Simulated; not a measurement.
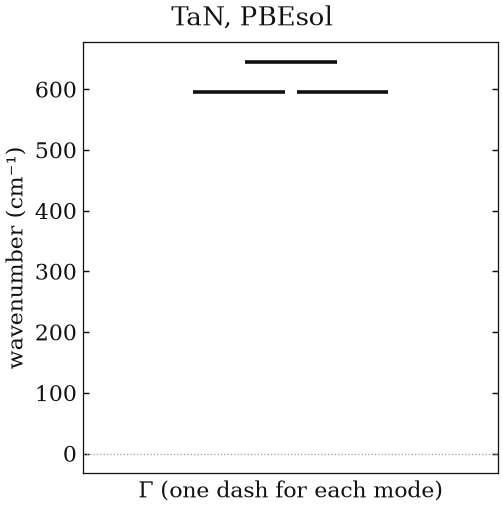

How it was computed, with an electronic-structure code: harmonic phonon frequencies at the zone centre with atoms at rest in the given cell, without the long-range term of polar modes, the three translations left out, imaginary frequencies are negative; plane waves with PAW datasets, Γ-centred k mesh. Level: PBEsol, no spin polarisation.

wave cutoff 420 eV; k mesh 18×18×14; occupations Fermi–Dirac; smearing width 0.15 eV; pressure 30 GPa; phonon method linear response.

Structure:
```xyz
2
Lattice="2.8513 0.0000 0.0000 -1.4256 2.4693 0.0000 0.0000 0.0000 2.8115" Properties=species:S:1:pos:R:3 pbc="T T T"
Ta    0.0000    1.6462    1.4057
N     0.0000    0.0000    0.0000
```

Caption: Zone-centre optical phonon frequencies (the three acoustic modes are left out) for TaN, space group P-6m2 (No. 187).

No frequency is imaginary, so the structure is stable to these displacements (zone-boundary modes weren't tested here). The highest mode lies at 645.1 cm⁻¹. The optical modes lie at 595.3 (×2), 645.1 cm⁻¹.

Caveats: metal sensitive to the k mesh.

Time and hardware: the PBEsol phonon run behind this took 88 s of wall time on one thread of Arm Neoverse V1, with a peak memory of 0.81 GiB. Command: `dft run input.yaml --threads 1 --pin off --max-ram 3072MiB --backend cpu --events-out ev --progress --plain --runs-dir out`. The host was shared, so the time is rough. The program was a development build.
